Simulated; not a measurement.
# AlSiH$_{5}$O: single-point calculation

The run: single-point calculation of AlSiH$_{5}$O. Method and program: RKS r2SCAN-D4/def2-TZVPP.

The geometry comes from this level: PBE0-D4/def2-TZVP.

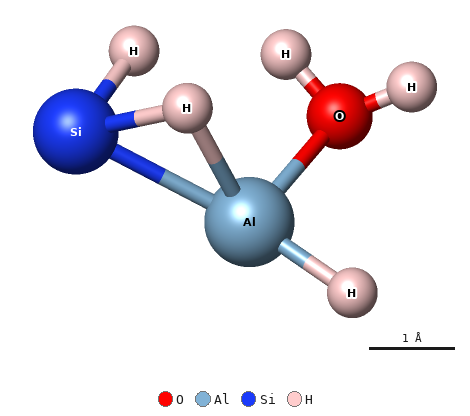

**Figure 1.** The structure as given in the input (ball-and-stick view, seen at a tilt). Sticks mark near contacts.

**Input file**
```yaml
crystal:
  periodic: [false, false, false]
  atoms:
    - {symbol: O, position_ang: [-1.626767, 0.278424, -0.804969]}
    - {symbol: Al, position_ang: [0.278039, 0.721457, -0.458379]}
    - {symbol: Si, position_ang: [1.085762, -1.112307, 0.737705]}
    - {symbol: H, position_ang: [-2.352031, 0.852691, -0.531584]}
    - {symbol: H, position_ang: [0.169231, 2.298535, -0.688399]}
    - {symbol: H, position_ang: [0.283577, 0.154464, 1.392464]}
    - {symbol: H, position_ang: [-1.700056, -0.588899, -0.361015]}
    - {symbol: H, position_ang: [-0.336162, -1.630142, 0.353154]}
basis:
  gaussian: {orbitals: def2-TZVPP}
hamiltonian: {xc: r2scan, dispersion: d4}
```

Launch command:
```bash
dft run in.yaml --threads 2 --pin off --events-out ev --progress --plain --max-ram 4352MiB
```

**The program's output**
```
Functional definition: r2SCAN
  name "r2SCAN"
  cite "Furness, Kaplan, Ning, Perdew & Sun, J. Phys. Chem. Lett. 11, 8208 (2020) doi:10.1021/acs.jpclett.0c02405"
  cite "Furness, Kaplan, Ning, Perdew & Sun, J. Phys. Chem. Lett. 11, 9248 (2020) doi:10.1021/acs.jpclett.0c03077"
  parent r2scan
  parameter k0 = 0.174
  parameter k1 = 0.065
  parameter a1 = 4.9479
  exchange = r2scan_x(k0 = k0, k1 = k1, a1 = a1)
  correlation = r2scan_c
1003 factors; their error is unknown
mean field evaluation 1: about -16595.5120 eV, gradient 5.2e1 eV
mean field evaluation 2: about -16588.6519 eV, gradient 8.0e1 eV
mean field evaluation 4: about -16600.7222 eV, gradient 2.9e0 eV
mean field evaluation 8: about -16600.7507 eV, gradient 1.4e-1 eV
mean field evaluation 16: about -16600.7282 eV, gradient 3.1e-4 eV
mean field -16600.72818594 eV, -610.0655084557 hartree, gradient 5.5e-5 eV, S^2 0.000000; 0 other end points of the search recorded, 0 dependent functions left out
reference -16600.72819806 eV, -610.0655089011 hartree; 20, 20 occupied and 165, 165 virtual orbitals, 1003 factors
Total energy: -16600.76228204 eV, -610.0667614641 hartree
```

**Summary**

- outcome: converged
- total energy: −16600.7623 eV
- mean-field energy: −16600.7282 eV
- dispersion energy: −0.0341 eV
- SCF solution under orbital rotations: stable
- hardware: 2 threads of Arm Neoverse V2, 95 GiB of memory available, shared host
- wall time: 4.3 s (CPU time 8.1 s)
- peak memory: 0.21 GiB
